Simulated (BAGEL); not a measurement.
**HF/3-21G (density fitting with qzvpp-jkfit) run of C2H2O (ethenone)**

What is the electronic atomisation energy of C2H2O (ethenone) at HF/3-21G (density fitting with qzvpp-jkfit)? 

The calculation is run with BAGEL 1.2.2.

10 further runs of the same task are left out: 1 that didn't finish, 9 set aside as unsound or not needed.

**Measured values to compare with.**

NIST CCCBDB quotes, for the gas: dipole moment 1.42 D.

The runs below are set against these values where they give the same quantity.

**1. Starting point**

C2H2O: 5 atoms, total charge 0, spin state singlet. As SMILES, `C=C=O`. Geometry: relaxed at PBE0-D4/def2-TZVP.

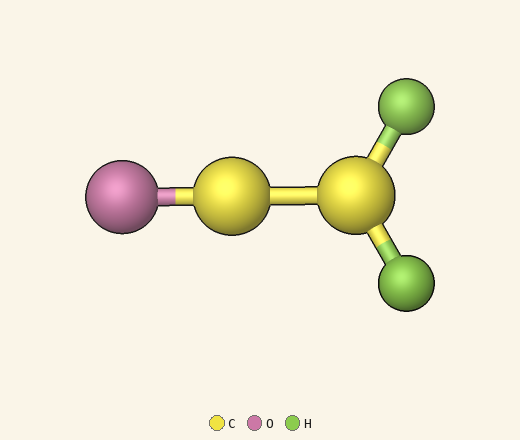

The structure, seen from a chosen angle (carbon yellow, oxygen pink, hydrogen green).

**2. A single-point energy at HF/3-21G (density fitting with qzvpp-jkfit)**

File input.json:

```json
{ "bagel" : [

{
  "title" : "molecule",
  "basis" : "3-21g",
  "df_basis" : "qzvpp-jkfit",
  "angstrom" : true,
  "geometry" : [
    { "atom" : "C", "xyz" : [   -0.361800,    0.279000,   -0.270700 ] },
    { "atom" : "C", "xyz" : [    0.535300,   -0.429800,    0.362500 ] },
    { "atom" : "O", "xyz" : [    1.329000,   -1.057000,    0.922700 ] },
    { "atom" : "H", "xyz" : [   -1.204100,   -0.217300,   -0.729100 ] },
    { "atom" : "H", "xyz" : [   -0.248500,    1.351400,   -0.326800 ] }
  ]
},
{
  "title" : "hf"
},
{
  "title" : "print",
  "file" : "orbitals.molden",
  "orbitals" : true
}

]}
```

Run with:

```sh
BAGEL_NUM_THREADS=1 BAGEL input.json > input.out
```

What it wrote:

```text
* using 1 threads per process

  ===============================================================
  ===============================================================

  *** Geometry ***

  { "atom" : "C", "xyz" : [     -0.683703,      0.527234,     -0.511549 ] },
  { "atom" : "C", "xyz" : [      1.011570,     -0.812204,      0.685026 ] },
  { "atom" : "O", "xyz" : [      2.511446,     -1.997441,      1.743650 ] },
  { "atom" : "H", "xyz" : [     -2.275419,     -0.410637,     -1.377799 ] },
  { "atom" : "H", "xyz" : [     -0.469597,      2.553776,     -0.617562 ] },

  Number of auxiliary basis functions:      263

  Since a DF basis is specified, we compute 2- and 3-index integrals:
    o Being stored without compression. Storage requirement is 0.002 GB

  Number of basis functions:       31
  Number of electrons      :       22

    * METHOD: MOLECULE                             0.11

  *** RHF ***

  === Nuclear Repulsion ===
    58.7894940116

      * DIIS with orbital gradients will be used.

  === RHF iteration (3-21g) ===
      0       -150.78013411          0.03530808           0.01
      1       -150.83324454          0.02691273           0.01
      2       -150.87406658          0.00376409           0.01
      3       -150.87552144          0.00150110           0.01
      4       -150.87587977          0.00057126           0.01
      5       -150.87597134          0.00017249           0.01
      6       -150.87598125          0.00004921           0.01
      7       -150.87598182          0.00001389           0.01
      8       -150.87598185          0.00000537           0.01
      9       -150.87598186          0.00000230           0.01
     10       -150.87598186          0.00000067           0.01
     11       -150.87598186          0.00000025           0.01
     12       -150.87598186          0.00000007           0.01
     13       -150.87598186          0.00000002           0.01
     14       -150.87598186          0.00000001           0.01
    * SCF iteration converged.

    * Permanent dipole moment:
           (    0.467343,    -0.369313,     0.329818) a.u.

    * METHOD: HF                                   0.23

    * METHOD: PRINT                                0.01

  ===============================================================
```

It took 0.69 s on 1 thread of Intel Xeon Platinum 8259CL at 2.50GHz (Skylake/Cascade Lake), shared host.

**3. The C atom at the same level**

File input.json:

```json
{ "bagel": [

{
  "title": "molecule",
  "basis": "3-21g",
  "df_basis": "qzvpp-jkfit",
  "angstrom": true,
  "geometry": [
    { "atom": "C", "xyz": [    0.000000,    0.000000,    0.000000 ] }
  ]
},
{ "title": "uhf", "nopen": 2 },
{ "title": "print", "file": "orbitals.molden", "orbitals": true }

]}
```

Run the same way, it converges to -37.48108 Eh (log not shown).

**4. The H atom at the same level**

File input.json:

```json
{ "bagel" : [

{
  "title" : "molecule",
  "basis" : "3-21g",
  "df_basis" : "qzvpp-jkfit",
  "angstrom" : true,
  "geometry" : [
    { "atom" : "H", "xyz" : [       0.000000,       0.000000,       0.000000 ] }
  ]
},

{ "title" : "uhf", "nopen" : 1 },

{ "title" : "print", "file" : "orbitals.molden", "orbitals" : true }

]}
```

Run the same way, it converges to -0.49620 Eh (log not shown).

**5. The O atom at the same level**

File calc.json:

```json
{ "bagel" : [

{
  "title" : "molecule",
  "basis" : "3-21g",
  "df_basis" : "qzvpp-jkfit",
  "angstrom" : true,
  "geometry" : [
    { "atom" : "O", "xyz" : [       0.000000,       0.000000,       0.000000 ] }
  ]
},

{
  "title" : "uhf",
  "nopen" : 2
},

{
  "title" : "print",
  "file" : "orbitals.molden",
  "orbitals" : true
}

]}
```

Run the same way, it converges to -74.39351 Eh (log not shown).

**6. What came out**

At HF/3-21G (density fitting with qzvpp-jkfit):

```
                     quantity          value
       molecule: total energy  -150.87598 Eh
      molecule: dipole moment         1.73 D
        molecule: HOMO energy       -9.71 eV
        molecule: LUMO energy        3.76 eV
      molecule: HOMO–LUMO gap       13.47 eV
         C atom: total energy   -37.48108 Eh
        C atom: dipole moment         0.00 D
                 C atom: ⟨S²⟩          2.001
         H atom: total energy    -0.49620 Eh
        H atom: dipole moment         0.00 D
                 H atom: ⟨S²⟩          0.750
         O atom: total energy   -74.39351 Eh
        O atom: dipole moment         0.00 D
                 O atom: ⟨S²⟩          2.001
electronic atomisation energy      14.365 eV
```

In words: Taking the molecule apart into free atoms costs 14.37 eV (331 kcal/mol), before zero-point energy and without spin-orbit coupling. Hartree–Fock lacks the correlation of the bonding pairs, which as a rule makes this value much too low; in minimal bases other errors can mask that. The basis has no polarisation functions, which makes bonds too weak. At HF/3-21G: The measured dipole moment is 1.42 D (NIST CCCBDB); the computed value is 0.31 D (22 %) too high.
